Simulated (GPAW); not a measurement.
Consider BeS (F-43m).

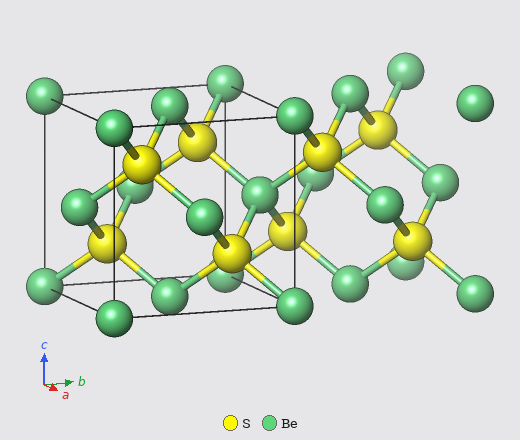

The structure (sulfur yellow, beryllium green). Bonds to atoms that aren't drawn are left out. 1×2×1 conventional cells are drawn. Some periodic images of atoms are drawn too.

```xyz
2
Lattice="0.0000 2.4250 2.4250 2.4250 0.0000 2.4250 2.4250 2.4250 0.0000" Properties=species:S:1:pos:R:3 pbc="T T T"
S     3.6375    3.6375    3.6375
Be    0.0000    0.0000    0.0000
```

Absorber: atom 2, with 4 S at 2.10 Å (tetrahedral, site symmetry -43m). Method: GPAW, PBE, full core hole (charged cell), 16-atom cell with 6.9 Å between holes, 4×4×4 k points, dipole transitions, Gaussian full width 0.9 eV up to 4 eV, rising linearly to 3.5 eV at 25 eV.

The database entry behind the starting cell differs from later determinations by our own check (0.1 to 0.3 % short, probably kX units), so it need not match the best structure at ambient conditions.

Q: What does the Be K edge look like?

Main maxima up to 24 eV above the zero (height): 0.5 eV (2.39), 2.0 eV (3.04), 7.0 eV (0.99), 10.5 eV (1.31) and 15.2 eV (0.77). A K edge sees empty p states on the absorber. The total-energy difference plus the lowest empty eigenvalue puts the zero at 118.70 eV. One term is added: -4.47 eV, since the hole is spin-paired here and a spin-polarised one costs that much less in the free atom (computed apart). The photon energy is then 114.23 eV. The tabulated edge of the element is 111.5 eV. The functional and the charged cell's background leave an error of a few eV in such absolute values.

The Be K spectrum (energy from the lowest empty level; intensity scaled to a mean of 1 over the first 20 eV):

```
E (eV)  intensity
  -2.0       0.00
  -0.5       0.22
   1.0       2.04
   2.5       2.68
   4.0       0.86
   5.5       0.65
   7.0       0.99
   8.5       0.52
  10.0       1.18
  11.5       0.94
  13.0       0.60
  14.5       0.74
  16.0       0.73
  17.5       0.53
  19.0       0.42
  20.5       0.40
  22.0       0.41
  23.5       0.44
  25.0       0.49
  26.5       0.50
```

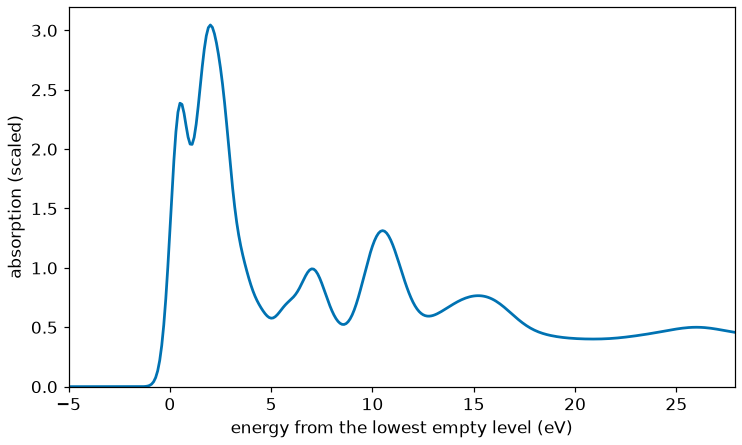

The Be K edge.

The mesh is coarse (0.28 Å⁻¹ between points), so small maxima may be mesh ripples. The structure is a published determination, not relaxed.

Measured cost of the runs behind these results (GPAW, PBE, BeS, cutoff 430 eV), all on 4 MPI ranks of Arm Neoverse V2, shared host:

| run | atoms | k-mesh | spectrum's k-mesh | empty bands | core hole | wall time |
| --- | --- | --- | --- | --- | --- | --- |
| SCF | 2 | 9×9×9 | – | – | – | 3 s |
| core-level spectrum | 16 | 3×3×3 | 4×4×4 | 138 | FCH | 56 s |

[Banner, clock and machine lines of the logs are left out without a mark of their own.]

[Logs are printed without paths, hosts, clocks, repeated set-up lines and the standing remarks that a program may print on its own settings, such as how far it seeks lower states.]

[Hosts, paths, dates, database ids (printed as entryN), source tags and the programs' standing remarks are cut or masked in the printed files.]

[Lists of maxima count a maximum above −3 eV only where it reaches 4 % of the highest in the window and stands out from its surroundings by 2 % of it (1.5 % where it reaches 55 %); shoulders and weaker maxima are passed over, and of the rest the first, up to two pre-edge ones and the few strongest are named.]
